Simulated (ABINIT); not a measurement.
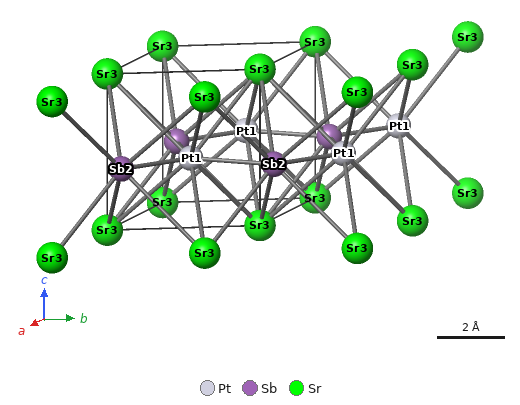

*The structure (ball-and-stick view of the cell of the calculation, repeated 2 × 2 × 1, seen slightly off an axis; atoms are numbered from 1 in the order of the input). An atom can appear more than once, as a periodic image.*

Near neighbours in the periodic cell (some may lie outside the picture): Pt has 3 Sb at 2.67 Å and 6 Sr at 3.58 Å; Sb has 3 Pt at 2.67 Å and 6 Sr at 3.58 Å; Sr has 6 Pt at 3.58 Å and 6 Sb at 3.58 Å.

Positron calculation of SrSbPt (part 1 of 2)

SrSbPt (3 atoms in the cell), computed with Kohn-Sham DFT of a periodic cell, LDA-PZ, JTH PAW LDA v2.0, no spin polarisation (ABINIT 10.8.3).

The structure derives from a Materials Project entry. The geometry was changed: volume scaled by 1.08.

## Input file
```
# Datasets
ndtset 2

# Pseudopotentials
pp_dirpath "./"
pseudos "Pt.LDA_PW-JTH.xml, Sb.LDA_PW-JTH.xml, Sr.LDA_PW-JTH.xml"

# Structure
acell 8.7386514168 8.7386514169 8.9961414844
rprim
     1.0000000000     0.0000000000     0.0000000000
    -0.5000000000     0.8660254038     0.0000000000
     0.0000000000     0.0000000000     1.0000000000
ntypat 3
znucl 78 51 38
natom 3
typat 1 2 3
chkprim 0
chksymtnons 0
tolsym 1.0e-6
xred
            1/3            2/3            1/2
            2/3            1/3            1/2
            0.0            0.0            0.0

# Plane-wave basis
ecut 459.872428 eV
pawecutdg 33.8

# Exchange and correlation
ixc 2

# SCF cycle
nstep 80

# Output
iomode 3
prteig 0
prtebands 0
prtwf 0

# Dataset 1: electrons
kptopt1 1
ngkpt1 5 5 4
nshiftk1 1
shiftk1 0.0 0.0 0.0
nband1 22
occopt1 3
tsmear1 0.272 eV
tolvrs1 1.0e-10
prtden1 1

# Dataset 2: positron in the electrons' density
positron2 1
ixcpositron2 31
getden2 1
kptopt2 0
nkpt2 1
kpt2 0.0 0.0 0.0
nband2 1
occopt2 2
occ2 1.0
posocc2 1.0
toldfe2 1.0e-7
nline2 10
nnsclo2 2
optforces2 0
optstress2 0
prtden2 0
```

Run on 1 thread of Arm Neoverse V2, 112 GiB of memory available, shared host.

Launched with:
```bash
abinit run.abi > log 2>&1
```

## What the program printed
```
.Version 10.8.3 of ABINIT
 DATASET    1 : space group P-6 m 2 (#187); Bravais hP (primitive hexag.)
================================================================================
 Values of the parameters that define the memory need for DATASET  1.
     intxc =       0    ionmov =       0      iscf =      17    lmnmax =      18
     lnmax =       6     mgfft =      36  mpssoang =       3    mqgrid =    3001
     natom =       3  nloc_mem =       2    nspden =       1   nspinor =       1
    nsppol =       1      nsym =      12    n1xccc =       1    ntypat =       3
    occopt =       3   xclevel =       1
       mpw =        1988          nfft =       46656          nkpt =          15
 PAW method is used; the additional fine FFT grid is defined by:
   mgfftf=        48    nfftf =    110592
================================================================================
================================================================================

 DATASET    2 : space group P-6 m 2 (#187); Bravais hP (primitive hexag.)
================================================================================
 Values of the parameters that define the memory need for DATASET  2.
     intxc =       0    ionmov =       0      iscf =      17    lmnmax =      18
     lnmax =       6     mgfft =      36  mpssoang =       3    mqgrid =    3001
     natom =       3  nloc_mem =       2    nspden =       1   nspinor =       1
    nsppol =       1      nsym =      12    n1xccc =       1    ntypat =       3
    occopt =       2   xclevel =       1
       mpw =         990          nfft =       46656          nkpt =           1
 PAW method is used; the additional fine FFT grid is defined by:
   mgfftf=        48    nfftf =    110592
================================================================================
================================================================================

--------------------------------------------------------------------------------
------------- Echo of variables that govern the present computation ------------
--------------------------------------------------------------------------------
 -outvars: echo values of preprocessed input variables --------
            acell      8.7386514168E+00  8.7386514169E+00  8.9961414844E+00 Bohr
              amu      1.95080000E+02  1.21753000E+02  8.76200000E+01
          chkprim           0
      chksymtnons           0
             ecut      1.69000000E+01 Hartree
           getden1          0
           getden2          1
              ixc           2
      ixcpositron1          1
      ixcpositron2         31
           jdtset        1    2
           kptopt1          1
           kptopt2          0
         kptrlatt        5    0    0      0    5    0      0    0    4
          kptrlen1     3.59845659E+01
          kptrlen2     3.00000000E+01
            natom           3
            nband1         22
            nband2          1
           ndtset           2
            ngfft          36      36      36
          ngfftdg          48      48      48
             nkpt1         15
             nkpt2          1
            nline1          4
            nline2         10
           nnsclo1          0
           nnsclo2          2
            nstep          80
             nsym          12
           ntypat           3
           occopt1          3
           occopt2          2
        optforces1          2
        optforces2          0
        optstress1          1
        optstress2          0
        pawecutdg      3.38000000E+01 Hartree
         positron1          0
         positron2          1
           prtden1          1
           prtden2          0
        prtebands           0
           prteig           0
            prtwf           0
            rprim      1.0000000000E+00  0.0000000000E+00  0.0000000000E+00
                      -5.0000000000E-01  8.6602540380E-01  0.0000000000E+00
                       0.0000000000E+00  0.0000000000E+00  1.0000000000E+00
           shiftk1     0.00000000E+00  0.00000000E+00  0.00000000E+00
           shiftk2     5.00000000E-01  5.00000000E-01  5.00000000E-01
          spgroup         187
           toldfe1     0.00000000E+00 Hartree
           toldfe2     1.00000000E-07 Hartree
           tolsym      1.00000000E-06
           tolvrs1     1.00000000E-10
           tolvrs2     0.00000000E+00
           tsmear1     9.99581563E-03 Hartree
           tsmear2     1.00000000E-02 Hartree
            typat      1  2  3
           useylm           1
           xangst     -1.7639840777E-11  2.6698380674E+00  2.3802765282E+00
                       2.3121475903E+00  1.3349190337E+00  2.3802765282E+00
                       0.0000000000E+00  0.0000000000E+00  0.0000000000E+00
            xcart     -3.3334467974E-11  5.0452627480E+00  4.4980707422E+00
                       4.3693257084E+00  2.5226313740E+00  4.4980707422E+00
                       0.0000000000E+00  0.0000000000E+00  0.0000000000E+00
             xred      3.3333333333E-01  6.6666666667E-01  5.0000000000E-01
                       6.6666666667E-01  3.3333333333E-01  5.0000000000E-01
                       0.0000000000E+00  0.0000000000E+00  0.0000000000E+00
            znucl       78.00000   51.00000   38.00000

================================================================================

 chkinp: Checking input parameters for consistency, jdtset=   1.

 chkinp: Checking input parameters for consistency, jdtset=   2.

================================================================================
== DATASET  1 ==================================================================

--- !DatasetInfo
iteration_state: {dtset: 1, }
dimensions: {natom: 3, nkpt: 15, mband: 22, nsppol: 1, nspinor: 1, nspden: 1, mpw: 1988, }
cutoff_energies: {ecut:  16.9, pawecutdg:  33.8, }
electrons: {nelect:   3.50000000E+01, charge:   0.00000000E+00, occopt:   3.00000000E+00, tsmear:   9.99581563E-03, }
meta: {optdriver: 0, ionmov: 0, optcell: 0, iscf: 17, paral_kgb: 0, }
...

 Exchange-correlation functional for the present dataset will be:
  LDA: Perdew-Zunger-Ceperley-Alder - ixc=2
  J.P.Perdew and A.Zunger, PRB 23, 5048 (1981)

 Real(R)+Recip(G) space primitive vectors, cartesian coordinates (Bohr,Bohr^-1):
 R(1)=  8.7386514  0.0000000  0.0000000  G(1)=  0.1144341  0.0660686  0.0000000
 R(2)= -4.3693257  7.5678941  0.0000000  G(2)=  0.0000000  0.1321372  0.0000000
 R(3)=  0.0000000  0.0000000  8.9961415  G(3)=  0.0000000  0.0000000  0.1111588
 Unit cell volume ucvol=  5.9494352E+02 bohr^3
 Angles (23,13,12)=  9.00000000E+01  9.00000000E+01  1.20000000E+02 degrees

 Coarse grid specifications (used for wave-functions):

 getcut: wavevector=  0.0000  0.0000  0.0000  ngfft=  36  36  36
         ecut(hartree)=     16.900   => boxcut(ratio)=   2.16241

 Fine grid specifications (used for densities):

 getcut: wavevector=  0.0000  0.0000  0.0000  ngfft=  48  48  48
         ecut(hartree)=     33.800   => boxcut(ratio)=   2.03874

--- Pseudopotential description ------------------------------------------------
- pspini: atom type   1  psp file is ./Pt.LDA_PW-JTH.xml
 Pseudopotential format is: paw10
 basis_size (lnmax)=  6 (lmn_size= 18), orbitals=   0   0   1   1   2   2
 Spheres core radius: rc_sph= 2.51621648
 Shapefunction is SIN type: shapef(r)=[sin(pi*r/rshp)/(pi*r/rshp)]**2
 Radius for shape functions =  2.25451594
 Compensation charge density is not taken into account in XC energy/potential

- pspini: atom type   2  psp file is ./Sb.LDA_PW-JTH.xml
 Pseudopotential format is: paw10
 basis_size (lnmax)=  6 (lmn_size= 18), orbitals=   0   0   1   1   2   2
 Spheres core radius: rc_sph= 2.40089151
 Shapefunction is BESSEL type: shapef(r,l)=aa(1,l)*jl(q(1,l)*r)+aa(2,l)*jl(q(2,l)*r)
 Radius for shape functions =  2.00542650
 Compensation charge density is not taken into account in XC energy/potential

- pspini: atom type   3  psp file is ./Sr.LDA_PW-JTH.xml
 Pseudopotential format is: paw10
 basis_size (lnmax)=  6 (lmn_size= 18), orbitals=   0   0   1   1   2   2
 Spheres core radius: rc_sph= 2.20669967
 Shapefunction is SIN type: shapef(r)=[sin(pi*r/rshp)/(pi*r/rshp)]**2
 Radius for shape functions =  1.70850426
 Compensation charge density is not taken into account in XC energy/potential

   2.72385287E+03                                ecore*ucvol(ha*bohr**3)
--------------------------------------------------------------------------------

================================================================================

--- !BeginCycle
iteration_state: {dtset: 1, }
solver: {iscf: 17, nstep: 80, nline: 4, wfoptalg: 10, }
tolerances: {tolvrs: 1.00E-10, }
...

     iter   Etot(hartree)      deltaE(h)  residm     nres2
 ETOT  1  -140.32675350408    -1.403E+02 3.744E+00 9.026E+00
 ETOT  2  -141.33114643944    -1.004E+00 2.754E-02 1.047E+01
 ETOT  3  -141.23744591860     9.370E-02 7.949E-03 1.448E+00
 ETOT  4  -141.24320092656    -5.755E-03 3.361E-03 3.466E-01
 ETOT  5  -141.24297580196     2.251E-04 1.736E-03 1.806E-01
 ETOT  6  -141.24154456603     1.431E-03 1.925E-03 4.346E-02
 ETOT  7  -141.24187987650    -3.353E-04 7.859E-04 2.973E-02
 ETOT  8  -141.24176377593     1.161E-04 9.853E-04 5.218E-03
 ETOT  9  -141.24178011966    -1.634E-05 3.545E-04 5.709E-04
 ETOT 10  -141.24178199493    -1.875E-06 3.901E-04 5.614E-04
 ETOT 11  -141.24177985062     2.144E-06 1.210E-04 1.394E-04
 ETOT 12  -141.24177937304     4.776E-07 1.301E-04 4.084E-06
 ETOT 13  -141.24177954874    -1.757E-07 5.429E-05 5.322E-07
 ETOT 14  -141.24177955751    -8.763E-09 5.279E-05 7.071E-07
 ETOT 15  -141.24177955473     2.777E-09 3.634E-05 3.658E-08
 ETOT 16  -141.24177955492    -1.890E-10 3.511E-05 6.407E-08
 ETOT 17  -141.24177955470     2.197E-10 2.406E-05 3.721E-09
 ETOT 18  -141.24177955475    -5.213E-11 2.314E-05 5.287E-10
 ETOT 19  -141.24177955476    -3.325E-12 1.587E-05 2.105E-11

 At SCF step   19       nres2   =  2.10E-11 < tolvrs=  1.00E-10 =>converged.

 Cartesian components of stress tensor (hartree/bohr^3)
  sigma(1 1)=  2.96865199E-04  sigma(3 2)=  0.00000000E+00
  sigma(2 2)=  2.96865198E-04  sigma(3 1)=  0.00000000E+00
  sigma(3 3)=  2.09534197E-04  sigma(2 1)=  5.28041031E-14

--- !ResultsGS
iteration_state: {dtset: 1, }
comment   : Summary of ground state results
lattice_vectors:
- [  8.7386514,   0.0000000,   0.0000000, ]
- [ -4.3693257,   7.5678941,   0.0000000, ]
- [  0.0000000,   0.0000000,   8.9961415, ]
lattice_lengths: [   8.73865,    8.73865,    8.99614, ]
lattice_angles: [ 90.000,  90.000, 120.000, ] # degrees, (23, 13, 12)
lattice_volume:   5.9494352E+02
convergence: {deltae: -3.325E-12, res2:  2.105E-11, residm:  1.587E-05, diffor: null, }
etotal    :  -1.41241780E+02
entropy   :   0.00000000E+00
fermie    :   1.97088122E-01
cartesian_stress_tensor: # hartree/bohr^3
- [  2.96865199E-04,   5.28041031E-14,   0.00000000E+00, ]
- [  5.28041031E-14,   2.96865198E-04,   0.00000000E+00, ]
- [  0.00000000E+00,   0.00000000E+00,   2.09534197E-04, ]
pressure_GPa:  -7.8776E+00
xred      :
- [  3.3333E-01,   6.6667E-01,   5.0000E-01, Pt]
- [  6.6667E-01,   3.3333E-01,   5.0000E-01, Sb]
- [  0.0000E+00,   0.0000E+00,   0.0000E+00, Sr]
cartesian_forces: # hartree/bohr
- [ -3.28672557E-28,  -1.89759189E-28,  -0.00000000E+00, ]
- [  1.64336278E-28,   9.48795946E-29,  -0.00000000E+00, ]
- [  1.64336278E-28,   9.48795946E-29,  -0.00000000E+00, ]
force_length_stats: {min:   1.89759189E-28, max:   3.79518378E-28, mean:   2.53012252E-28, }
...

 Integrated electronic density in atomic spheres:
 ------------------------------------------------
 Atom  Sphere_radius  Integrated_density
    1        2.51622          8.57031234
    2        2.40089         12.53013459
    3        2.20670          7.23824320

================================================================================

 ----iterations are completed or convergence reached----
```

Run time: the ABINIT run behind this (3 atoms in its input) took 39 s of wall time on one thread of Arm Neoverse V2. The machine was shared, so the time is rough.
